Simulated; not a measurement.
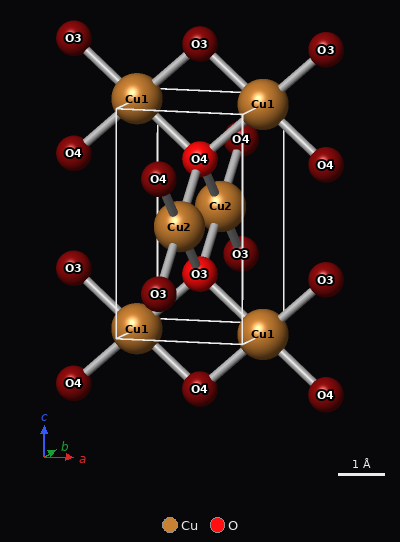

*The structure as given in the input (ball-and-stick view of the cell of the calculation, seen slightly off an axis; neighbours outside the cell are drawn fainter; atoms are numbered from 1 in the order of the input). An atom can appear more than once, as a periodic image.*

## CuO: geometry relaxation (part 1 of 2)

CuO (4 atoms in the cell), computed with DFT r2SCAN + D3(BJ) with three-body term+U, scalar-relativistic, plane waves, PAW, Ueff = 2 eV on Cu d, spin-polarised.

The structure derives from an entry of the Crystallography Open Database. It belongs to a series of runs on one base structure; here: volume 10.651 Å³/atom. Figures and captions count atoms from 1; the log counts them from 0 in places.

What the program printed
```
Cu: projections on atomic orbitals take those of the free atom [Ne] 3s2 3p6 3d10 4s1, of charge +0.00 (hamiltonian.pseudopotentials.projection_atoms); the dataset's partial waves leave at most 2.0e-6 of an orbital's norm unspanned inside its sphere
O: projections on atomic orbitals take those of the free atom [He] 2s2 2p4, of charge +0.00 (hamiltonian.pseudopotentials.projection_atoms); the dataset's partial waves leave at most 1.9e-8 of an orbital's norm unspanned inside its sphere
hamiltonian.hubbard.sites[].starting_ns: atoms 0, 1 take their starting occupation matrices from start.occupation_matrices, whose run converged (SHA-256 )
Engine: dft, aarch64-unknown-linux-gnu
Pseudopotentials: kind: paw
Pseudopotential: Cu, paw, valence charge 19, recommended cutoff 500 eV (meta_gga), Cu.paw
Pseudopotential: O, paw, valence charge 6, recommended cutoff 500 eV (meta_gga), O.paw
Functional definition: r2SCAN
  parameter k0 = 0.174
  parameter k1 = 0.065
  parameter a1 = 4.9479
  exchange = r2scan_x(k0 = k0, k1 = k1, a1 = a1)
  correlation = r2scan_c
Crystal: 4 atoms, lattice volume = 42.605 Å³
Basis set: ecut = 500 eV, 1085 PW (Γ), exchange–correlation on 96×96×160 points (64 copies of the dense FFT grid, shifted against one another)
Bands: 31, of which v1, the nominal top of the filled ones, is band 25 counted from 1 (24 counted from 0)
Symmetry: 4 space group operations
Space group: C2/c (ITA 15), of the structure as read, at distance tolerance 3.5e-5 Å
Magnetic group: BNS 15.85 (UNI 92), of the structure as read, at distance tolerance 3.5e-5 Å
k-points: 114 of 384
Non-local potential: Cu, projectors of the file, l = 0: 3, l = 1: 2, l = 2: 3, l = 3: 1
Non-local potential: O, projectors of the file, l = 0: 2, l = 1: 2, l = 2: 1
PAW form: soft (Blöchl's): semilocal exchange-correlation on the pseudo side does not see the compensation charge
PAW frozen core: Cu, regenerated for the run's functional (the file was generated under x = pbe(κ = 0.804, μ = 0.2195149727645171), c = pbe(β = 0.06672455060314922))
PAW frozen core: O, regenerated for the run's functional (the file was generated under x = pbe(κ = 0.804, μ = 0.2195149727645171), c = pbe(β = 0.06672455060314922))
PAW one-centre angular grid: Cu, 590 points (default); XC on 160 Gauss nodes
PAW one-centre angular grid: O, 302 points (default); XC on 160 Gauss nodes
Initial density: superposition of atomic densities (chi_scale 0.1, normalization cell, long waves kept (reshape's long-wave potential 0.00 eV rms))
Starting moments: Σ|m| = 1.46 μB on 2 of 4 sites
Initial wavefunctions: pseudopotential atomic-orbital guess
Functional: x = r2scan, c = r2scan; τ floored in thin density (d = 2e-4 eV/Å³)
iter 1 solved again at ethr=8.23e-4 eV; its pass at ethr=3.10e-3 eV (dr2=4.12e-1 eV) is discarded
SCF iter   1: F=—  HF=-14395.972567 eV  |F-HF|=—  |Δ(HF+E_count)|=         —  Δρ=5.51e-2 (↑3.05e-2 ↓5.51e-2)  dr2=4.13e-1  dr2_τ=3.00e-2  dr2_m=4.80e-1  M=1.028 μB ∫|m|=1.068 μB  β_m=0.30  ethr=8.23e-4  ⟨swp⟩=1.0  Hψ=33488  notcnv=0
preconditioner: auto → Kerker (q_TF=auto, 2.802 Å⁻¹)  [metal: Δε(μ)=0.027 eV  Ē_g=13.825 eV  σ=0.050 eV  W_gap=0.30  n_scr=16 (ndim 8)  ℏωp=33.2 eV  f_vac=0.003  D(μ)=1.61/eV (n_scr^D=16)]
spin=Collinear: Kerker preconditioning applied to the charge; magnetization (m = ρ↑ − ρ↓) channel mixes plain (no charge-response kernel on spin).
SCF iter   2: F=—  HF=-14396.353338 eV  |F-HF|=—  |Δ(HF+E_count)|=   3.81e-1  Δρ=3.42e-2 (↑2.59e-2 ↓3.42e-2)  dr2=3.17e-1  dr2_τ=8.99e-3  dr2_m=1.49e-1  M=1.374 μB ∫|m|=1.413 μB  β_m=0.30  ethr=8.23e-4  ⟨swp⟩=2.2  Hψ=10767  notcnv=0  κ⁻¹=1.0e0(r=1)
SCF iter   3: F=—  HF=-14396.583365 eV  |F-HF|=—  |Δ(HF+E_count)|=   2.30e-1  Δρ=3.36e-2 (↑2.13e-2 ↓3.36e-2)  dr2=3.18e-1  dr2_τ=6.40e-3  dr2_m=1.30e-1  M=1.613 μB ∫|m|=1.659 μB  β_m=1.00  ethr=6.33e-4  ⟨swp⟩=2.0  Hψ=9790  notcnv=0  defer=290  κ⁻¹=5.2e-3(r=2)
SCF iter   4: F=—  HF=-14396.901363 eV  |F-HF|=—  |Δ(HF+E_count)|=   3.18e-1  Δρ=1.53e-2 (↑9.71e-3 ↓1.53e-2)  dr2=9.59e-2  dr2_τ=5.43e-3  dr2_m=1.94e-2  M=1.749 μB ∫|m|=1.832 μB  β_m=1.00  ethr=6.33e-4  ⟨swp⟩=2.6  Hψ=12696  notcnv=0  defer=290  κ⁻¹=1.8e-3(r=3)
SCF iter   5: F=—  HF=-14396.951777 eV  |F-HF|=—  |Δ(HF+E_count)|=   5.04e-2  Δρ=8.94e-3 (↑8.04e-3 ↓8.94e-3)  dr2=2.29e-2  dr2_τ=8.57e-4  dr2_m=1.56e-2  M=1.851 μB ∫|m|=1.959 μB  β_m=1.00  ethr=1.92e-4  ⟨swp⟩=2.4  Hψ=11442  notcnv=0  defer=377  κ⁻¹=6.9e-4(r=4)
SCF iter   6: F=—  HF=-14396.988731 eV  |F-HF|=—  |Δ(HF+E_count)|=   3.70e-2  Δρ=6.56e-3 (↑3.91e-3 ↓6.56e-3)  dr2=1.56e-2  dr2_τ=5.18e-4  dr2_m=7.37e-3  M=1.918 μB ∫|m|=2.042 μB  β_m=1.00  ethr=4.59e-5  ⟨swp⟩=2.3  Hψ=12659  notcnv=0  defer=377  κ⁻¹=6.6e-5(r=5)
SCF iter   7: F=—  HF=-14397.022038 eV  |F-HF|=—  |Δ(HF+E_count)|=   3.33e-2  Δρ=2.75e-3 (↑2.75e-3 ↓1.14e-3)  dr2=2.98e-3  dr2_τ=5.59e-5  dr2_m=8.03e-4  M=1.942 μB ∫|m|=2.076 μB  β_m=1.00  ethr=3.12e-5  ⟨swp⟩=2.0  Hψ=10955  notcnv=0  defer=377  κ⁻¹=1.0e-5(r=6)
Mixer restart at iter 7: flushing history
SCF iter   8: F=-14397.103463 eV  HF=-14397.058590 eV  |F-HF|=4.49e-2  |Δ(HF+E_count)|=         —  Δρ=1.57e-3 (↑1.57e-3 ↓5.41e-4)  dr2=7.05e-4  dr2_τ=2.12e-5  dr2_m=2.47e-4  M=1.953 μB ∫|m|=2.094 μB  β_m=1.20  ethr=5.96e-6  ⟨swp⟩=2.0  Hψ=14093  notcnv=0  defer=377
Mixer restart at iter 8: flushing history
spin-set hold released at iteration 8 (site moments contracting): the magnetisation degrees of freedom join the quasi-Newton model from the next iteration; the mixer history was flushed
SCF iter   9: F=-14397.105772 eV  HF=-14397.079976 eV  |F-HF|=2.58e-2  |Δ(HF+E_count)|=   2.14e-2  Δρ=1.05e-3 (↑1.05e-3 ↓6.42e-4)  dr2=4.94e-4  dr2_τ=6.84e-6  dr2_m=1.21e-4  M=1.960 μB ∫|m|=2.110 μB  β_m=1.20  ethr=1.41e-6  ⟨swp⟩=2.0  Hψ=13910  notcnv=0  defer=374  κ⁻¹=1.0e0(r=1)
SCF iter  10: F=-14397.107708 eV  HF=-14397.095715 eV  |F-HF|=1.20e-2  |Δ(HF+E_count)|=   1.57e-2  Δρ=7.83e-4 (↑7.40e-4 ↓7.83e-4)  dr2=5.23e-4  dr2_τ=2.74e-6  dr2_m=6.80e-5  M=1.970 μB ∫|m|=2.127 μB  β_m=1.20  ethr=9.88e-7  ⟨swp⟩=2.0  Hψ=13836  notcnv=0  defer=374  κ⁻¹=8.0e-2(r=2)
SCF iter  11: F=-14397.108143 eV  HF=-14397.098866 eV  |F-HF|=9.28e-3  |Δ(HF+E_count)|=   3.15e-3  Δρ=6.75e-4 (↑6.36e-4 ↓6.75e-4)  dr2=4.31e-4  dr2_τ=2.12e-6  dr2_m=3.99e-5  M=1.973 μB ∫|m|=2.131 μB  β_m=1.20  ethr=9.88e-7  ⟨swp⟩=2.3  Hψ=11794  notcnv=0  defer=374  κ⁻¹=1.8e-2(r=3)
SCF iter  12: F=-14397.109342 eV  HF=-14397.108105 eV  |F-HF|=1.24e-3  |Δ(HF+E_count)|=   9.24e-3  Δρ=5.63e-4 (↑3.64e-4 ↓5.63e-4)  dr2=1.74e-4  dr2_τ=8.72e-7  dr2_m=4.36e-5  M=1.984 μB ∫|m|=2.150 μB  β_m=1.20  ethr=8.62e-7  ⟨swp⟩=2.0  Hψ=13548  notcnv=0  defer=374  κ⁻¹=8.0e-3(r=4)
SCF iter  13: F=-14397.109526 eV  HF=-14397.109337 eV  |F-HF|=1.89e-4  |Δ(HF+E_count)|=   1.23e-3  Δρ=2.69e-4 (↑1.94e-4 ↓2.69e-4)  dr2=6.43e-5  dr2_τ=4.83e-7  dr2_m=5.68e-6  M=1.989 μB ∫|m|=2.158 μB  β_m=1.20  ethr=3.48e-7  ⟨swp⟩=2.0  Hψ=13637  notcnv=0  defer=374  κ⁻¹=1.6e-3(r=5)
SCF iter  14: F=-14397.109564 eV  HF=-14397.109543 eV  |F-HF|=2.09e-5  |Δ(HF+E_count)|=   2.06e-4  Δρ=2.24e-4 (↑1.24e-4 ↓2.24e-4)  dr2=1.73e-5  dr2_τ=2.33e-7  dr2_m=3.15e-6  M=1.991 μB ∫|m|=2.162 μB  β_m=1.20  ethr=1.29e-7  ⟨swp⟩=2.0  Hψ=12439  notcnv=0  defer=374  κ⁻¹=9.9e-4(r=6)
SCF iter  15: F=-14397.109554 eV  HF=-14397.109448 eV  |F-HF|=1.06e-4  |Δ(HF+E_count)|=   9.54e-5  Δρ=1.88e-4 (↑8.69e-5 ↓1.88e-4)  dr2=9.62e-6  dr2_τ=1.12e-7  dr2_m=3.67e-6  M=1.992 μB ∫|m|=2.164 μB  β_m=1.20  ethr=3.45e-8  ⟨swp⟩=2.0  Hψ=12472  notcnv=0  defer=373  κ⁻¹=6.3e-4(r=7)
SCF iter  16: F=-14397.109565 eV  HF=-14397.109514 eV  |F-HF|=5.10e-5  |Δ(HF+E_count)|=   6.61e-5  Δρ=8.63e-5 (↑3.93e-5 ↓8.63e-5)  dr2=3.25e-6  dr2_τ=2.18e-8  dr2_m=4.14e-7  M=1.991 μB ∫|m|=2.163 μB  β_m=1.20  ethr=1.92e-8  ⟨swp⟩=2.0  Hψ=11222  notcnv=0  defer=373  κ⁻¹=2.6e-4(r=8)
SCF iter  17: F=-14397.109570 eV  HF=-14397.109567 eV  |F-HF|=3.29e-6  |Δ(HF+E_count)|=   5.34e-5  Δρ=5.31e-5 (↑3.14e-5 ↓5.31e-5)  dr2=9.86e-7  dr2_τ=1.07e-8  dr2_m=4.52e-7  M=1.991 μB ∫|m|=2.162 μB  β_m=1.20  ethr=6.50e-9  ⟨swp⟩=2.0  Hψ=12376  notcnv=0  defer=373  κ⁻¹=2.2e-4(r=8)
SCF iter  18: F=-14397.109571 eV  HF=-14397.109571 eV  |F-HF|=1.91e-7  |Δ(HF+E_count)|=   3.86e-6  Δρ=1.31e-5 (↑1.31e-5 ↓1.16e-5)  dr2=1.25e-7  dr2_τ=9.60e-10  dr2_m=3.16e-9  M=1.990 μB ∫|m|=2.161 μB  β_m=1.20  ethr=1.97e-9  ⟨swp⟩=2.0  Hψ=12375  notcnv=0  defer=373  κ⁻¹=9.1e-5(r=8)
SCF iter  19: F=-14397.109571 eV  HF=-14397.109570 eV  |F-HF|=8.75e-7  |Δ(HF+E_count)|=   7.32e-7  Δρ=9.41e-6 (↑9.41e-6 ↓8.01e-6)  dr2=3.51e-8  dr2_τ=4.37e-10  dr2_m=1.07e-8  M=1.990 μB ∫|m|=2.161 μB  β_m=1.20  ethr=2.00e-10  ⟨swp⟩=8.3  Hψ=30372  notcnv=0  κ⁻¹=3.7e-5(r=8)
SCF iter  20: F=-14397.109571 eV  HF=-14397.109571 eV  |F-HF|=4.56e-7  |Δ(HF+E_count)|=   4.72e-7  Δρ=4.32e-6 (↑4.32e-6 ↓4.07e-6)  dr2=8.83e-9  dr2_τ=1.90e-10  dr2_m=5.40e-10  M=1.990 μB ∫|m|=2.161 μB  β_m=1.20  ethr=7.03e-11  ⟨swp⟩=3.7  Hψ=21591  notcnv=0  κ⁻¹=1.9e-5(r=8)
SCF iter  21: F=-14397.109571 eV  HF=-14397.109571 eV  |F-HF|=6.36e-9  |Δ(HF+E_count)|=   5.18e-7  Δρ=9.96e-7 (↑9.96e-7 ↓9.25e-7)  dr2=5.63e-10  dr2_τ=1.71e-11  dr2_m=2.54e-11  M=1.990 μB ∫|m|=2.161 μB  ethr=1.77e-11  ⟨swp⟩=4.5  Hψ=25341  notcnv=0
SCF 1 converged in 21 iterations: F = -14397.109571 eV  dr2 = 5.63e-10
  greatest PAW one-centre occupation: 1.000 electrons in one spin orbital (limit 2), on the Cu atom at site 1 (counted from 0), in its partial waves of l = 0
relax step   1: F+E_penalty+E_count = -14397.10957121 eV  Δ(F+E_penalty+E_count) = +0.000e0 eV  max|allowed force component| = 1.284e-2 eV/Å  Δτ_max = 0.0000 Å  P = +1.587 GPa  Ω = 42.605 Å³  fix = [volume]  reactions: volume +1.587 GPa  (21 SCF iters, dr2 threshold 1.00e-7 eV, accepted)
Basis set: ecut = 500 eV, 1083 PW (Γ), exchange–correlation on 96×96×160 points (64 copies of the dense FFT grid, shifted against one another)
Initial density: handed on by an earlier stage of this run
Starting moments: Σ|m| = 1.46 μB on 2 of 4 sites; this step starts from the density that it was given
Initial wavefunctions: those handed on with the density
iter 1 solved again at ethr=2.56e-7 eV; its pass at ethr=3.10e-3 eV (dr2=1.28e-4 eV) is discarded
SCF iter   1: F=—  HF=-14397.111418 eV  |F-HF|=—  |Δ(HF+E_count)|=         —  Δρ=6.18e-4 (↑5.53e-4 ↓6.18e-4)  dr2=1.15e-4  dr2_τ=5.14e-4  dr2_m=5.65e-5  M=1.991 μB ∫|m|=2.162 μB  β_m=1.20  ethr=2.56e-7  ⟨swp⟩=2.1  Hψ=37595  notcnv=0
preconditioner: auto → none  [insulator: Δε(μ)=0.070 eV  Ē_g=13.857 eV  σ=0.050 eV  W_gap=0.68  n_scr=16 (ndim 8)  ℏωp=33.2 eV  f_vac=0.049  D(μ)=0.18/eV (n_scr^D=0)  ε∞_Penn≈6.7]
SCF iter   2: F=—  HF=-14397.113045 eV  |F-HF|=—  |Δ(HF+E_count)|=   1.63e-3  Δρ=3.01e-4 (↑3.01e-4 ↓2.79e-4)  dr2=2.96e-5  dr2_τ=1.28e-6  dr2_m=1.10e-6  M=1.991 μB ∫|m|=2.162 μB  β_m=1.20  ethr=2.31e-7  ⟨swp⟩=2.0  Hψ=12768  notcnv=0  κ⁻¹=1.0e0(r=1)
SCF iter   3: F=—  HF=-14397.113068 eV  |F-HF|=—  |Δ(HF+E_count)|=   2.31e-5  Δρ=2.03e-4 (↑1.87e-4 ↓2.03e-4)  dr2=1.09e-5  dr2_τ=6.34e-7  dr2_m=7.95e-7  M=1.991 μB ∫|m|=2.162 μB  β_m=1.20  ethr=5.91e-8  ⟨swp⟩=2.8  Hψ=12411  notcnv=0  κ⁻¹=3.3e-2(r=2)
SCF iter   4: F=—  HF=-14397.113080 eV  |F-HF|=—  |Δ(HF+E_count)|=   1.16e-5  Δρ=1.36e-4 (↑1.33e-4 ↓1.36e-4)  dr2=4.73e-6  dr2_τ=2.95e-7  dr2_m=1.31e-7  M=1.991 μB ∫|m|=2.162 μB  β_m=1.20  ethr=2.18e-8  ⟨swp⟩=2.0  Hψ=10361  notcnv=0  κ⁻¹=4.3e-3(r=3)
SCF iter   5: F=—  HF=-14397.113093 eV  |F-HF|=—  |Δ(HF+E_count)|=   1.28e-5  Δρ=3.71e-5 (↑3.70e-5 ↓3.71e-5)  dr2=4.33e-7  dr2_τ=2.70e-8  dr2_m=6.08e-9  M=1.991 μB ∫|m|=2.162 μB  β_m=1.20  ethr=9.46e-9  ⟨swp⟩=2.1  Hψ=12150  notcnv=0  κ⁻¹=7.7e-4(r=4)
SCF iter   6: F=—  HF=-14397.113094 eV  |F-HF|=—  |Δ(HF+E_count)|=   1.01e-6  Δρ=1.24e-5 (↑1.17e-5 ↓1.24e-5)  dr2=6.52e-8  dr2_τ=2.58e-9  dr2_m=7.78e-10  M=1.991 μB ∫|m|=2.162 μB  β_m=1.20  ethr=8.66e-10  ⟨swp⟩=2.0  Hψ=10929  notcnv=0  κ⁻¹=9.5e-5(r=5)
SCF iter   7: F=—  HF=-14397.113094 eV  |F-HF|=—  |Δ(HF+E_count)|=   1.01e-7  Δρ=4.33e-6 (↑3.93e-6 ↓4.33e-6)  dr2=1.06e-8  dr2_τ=2.29e-10  dr2_m=1.09e-10  M=1.991 μB ∫|m|=2.162 μB  β_m=1.20  ethr=1.30e-10  ⟨swp⟩=2.0  Hψ=22237  notcnv=0  κ⁻¹=9.4e-5(r=6)
Mixer restart at iter 7: flushing history
SCF iter   8: F=-14397.113097 eV  HF=-14397.113094 eV  |F-HF|=2.66e-6  |Δ(HF+E_count)|=         —  Δρ=4.31e-6 (↑3.92e-6 ↓4.31e-6)  dr2=1.05e-8  dr2_τ=2.27e-10  dr2_m=1.03e-10  M=1.991 μB ∫|m|=2.162 μB  β_m=1.20  ethr=2.11e-11  ⟨swp⟩=1.0  Hψ=7068  notcnv=0
SCF iter   9: F=-14397.113097 eV  HF=-14397.113095 eV  |F-HF|=1.38e-6  |Δ(HF+E_count)|=   1.37e-6  Δρ=7.96e-6 (↑3.36e-6 ↓7.96e-6)  dr2=1.59e-8  dr2_τ=3.87e-10  dr2_m=6.83e-9  M=1.991 μB ∫|m|=2.162 μB  β_m=1.20  ethr=2.09e-11  ⟨swp⟩=2.0  Hψ=13687  notcnv=0  κ⁻¹=1.0e0(r=1)
SCF iter  10: F=-14397.113097 eV  HF=-14397.113097 eV  |F-HF|=7.94e-8  |Δ(HF+E_count)|=   1.41e-6  Δρ=8.37e-6 (↑5.99e-6 ↓8.37e-6)  dr2=1.20e-8  dr2_τ=1.13e-9  dr2_m=1.11e-8  M=1.991 μB ∫|m|=2.162 μB  ethr=2.09e-11  ⟨swp⟩=3.5  Hψ=21482  notcnv=0
SCF 2 converged in 10 iterations: F = -14397.113097 eV  dr2 = 1.20e-8
relax step   2: F+E_penalty+E_count = -14397.11309673 eV  Δ(F+E_penalty+E_count) = -3.526e-3 eV  max|allowed force component| = 9.954e-3 eV/Å  Δτ_max = 0.0001 Å  P = +1.075 GPa  Ω = 42.605 Å³  energy of the carried Pulay correction = -1.353e-5 eV  fix = [volume]  reactions: volume +1.075 GPa  (10 SCF iters, dr2 threshold 4.00e-7 eV, accepted)
iter 1 solved again at ethr=2.47e-8 eV; its pass at ethr=3.10e-3 eV (dr2=1.24e-5 eV) is discarded
SCF iter   1: F=—  HF=-14397.113146 eV  |F-HF|=—  |Δ(HF+E_count)|=         —  Δρ=2.07e-4 (↑1.86e-4 ↓2.07e-4)  dr2=1.35e-5  dr2_τ=5.99e-5  dr2_m=6.12e-6  M=1.991 μB ∫|m|=2.162 μB  β_m=1.20  ethr=2.47e-8  ⟨swp⟩=3.2  Hψ=35174  notcnv=0
preconditioner: auto → none  [insulator: Δε(μ)=0.071 eV  Ē_g=13.858 eV  σ=0.050 eV  W_gap=0.68  n_scr=16 (ndim 8)  ℏωp=33.2 eV  f_vac=0.048  D(μ)=0.18/eV (n_scr^D=0)  ε∞_Penn≈6.7]
SCF iter   2: F=—  HF=-14397.113333 eV  |F-HF|=—  |Δ(HF+E_count)|=   1.87e-4  Δρ=1.02e-4 (↑1.02e-4 ↓9.25e-5)  dr2=3.31e-6  dr2_τ=1.51e-7  dr2_m=8.98e-8  M=1.991 μB ∫|m|=2.162 μB  β_m=1.20  ethr=2.47e-8  ⟨swp⟩=2.0  Hψ=12769  notcnv=0  κ⁻¹=1.0e0(r=1)
SCF iter   3: F=—  HF=-14397.113336 eV  |F-HF|=—  |Δ(HF+E_count)|=   2.82e-6  Δρ=6.84e-5 (↑6.30e-5 ↓6.84e-5)  dr2=1.29e-6  dr2_τ=7.25e-8  dr2_m=7.36e-8  M=1.991 μB ∫|m|=2.162 μB  β_m=1.20  ethr=6.62e-9  ⟨swp⟩=2.7  Hψ=11879  notcnv=0  κ⁻¹=2.8e-2(r=2)
SCF iter   4: F=—  HF=-14397.113337 eV  |F-HF|=—  |Δ(HF+E_count)|=   1.44e-6  Δρ=4.59e-5 (↑4.45e-5 ↓4.59e-5)  dr2=5.50e-7  dr2_τ=3.34e-8  dr2_m=1.86e-8  M=1.991 μB ∫|m|=2.162 μB  β_m=1.20  ethr=2.58e-9  ⟨swp⟩=2.0  Hψ=10392  notcnv=0  κ⁻¹=4.9e-3(r=3)
SCF iter   5: F=—  HF=-14397.113339 eV  |F-HF|=—  |Δ(HF+E_count)|=   1.49e-6  Δρ=1.25e-5 (↑1.25e-5 ↓1.24e-5)  dr2=4.95e-8  dr2_τ=3.03e-9  dr2_m=5.29e-10  M=1.991 μB ∫|m|=2.162 μB  β_m=1.20  ethr=1.10e-9  ⟨swp⟩=2.0  Hψ=11968  notcnv=0  κ⁻¹=8.6e-4(r=4)
SCF iter   6: F=—  HF=-14397.113339 eV  |F-HF|=—  |Δ(HF+E_count)|=   1.23e-7  Δρ=4.35e-6 (↑4.08e-6 ↓4.35e-6)  dr2=8.10e-9  dr2_τ=2.93e-10  dr2_m=8.82e-11  M=1.991 μB ∫|m|=2.162 μB  β_m=1.20  ethr=9.89e-11  ⟨swp⟩=2.0  Hψ=11760  notcnv=0  κ⁻¹=9.7e-5(r=5)
SCF iter   7: F=—  HF=-14397.113339 eV  |F-HF|=—  |Δ(HF+E_count)|=   1.37e-8  Δρ=1.59e-6 (↑1.43e-6 ↓1.59e-6)  dr2=1.32e-9  dr2_τ=2.59e-11  dr2_m=1.25e-11  M=1.991 μB ∫|m|=2.162 μB  β_m=1.20  ethr=1.62e-11  ⟨swp⟩=1.6  Hψ=18749  notcnv=0  κ⁻¹=9.6e-5(r=6)
Mixer restart at iter 7: flushing history
SCF iter   8: F=-14397.113340 eV  HF=-14397.113339 eV  |F-HF|=8.03e-7  |Δ(HF+E_count)|=         —  Δρ=1.58e-6 (↑1.43e-6 ↓1.58e-6)  dr2=1.32e-9  dr2_τ=2.57e-11  dr2_m=1.23e-11  M=1.991 μB ∫|m|=2.162 μB  β_m=1.20  ethr=2.65e-12  ⟨swp⟩=1.0  Hψ=7068  notcnv=0
SCF iter   9: F=-14397.113340 eV  HF=-14397.113339 eV  |F-HF|=4.50e-7  |Δ(HF+E_count)|=   4.21e-7  Δρ=4.75e-6 (↑1.25e-6 ↓4.75e-6)  dr2=4.01e-9  dr2_τ=7.49e-11  dr2_m=1.98e-9  M=1.991 μB ∫|m|=2.162 μB  β_m=1.20  ethr=2.63e-12  ⟨swp⟩=2.0  Hψ=13679  notcnv=0  κ⁻¹=1.0e0(r=1)
SCF iter  10: F=-14397.113340 eV  HF=-14397.113340 eV  |F-HF|=4.49e-8  |Δ(HF+E_count)|=   5.22e-7  Δρ=5.83e-6 (↑5.26e-6 ↓5.83e-6)  dr2=9.88e-9  dr2_τ=3.47e-10  dr2_m=2.41e-9  M=1.991 μB ∫|m|=2.162 μB  ethr=2.63e-12  ⟨swp⟩=3.0  Hψ=19381  notcnv=0
SCF 3 converged in 10 iterations: F = -14397.113340 eV  dr2 = 9.88e-9
```

Cost: the run behind this (4 atoms in its input) took 1.8 min of wall time on 4 threads of Arm Neoverse N1, with a peak memory of 0.78 GiB. Command: `dft run input.yaml --threads 4 --pin off --max-ram 8192MiB --backend cpu --events-out ev --progress --plain --runs-dir out`. The host was shared with other jobs. The program was a development build.
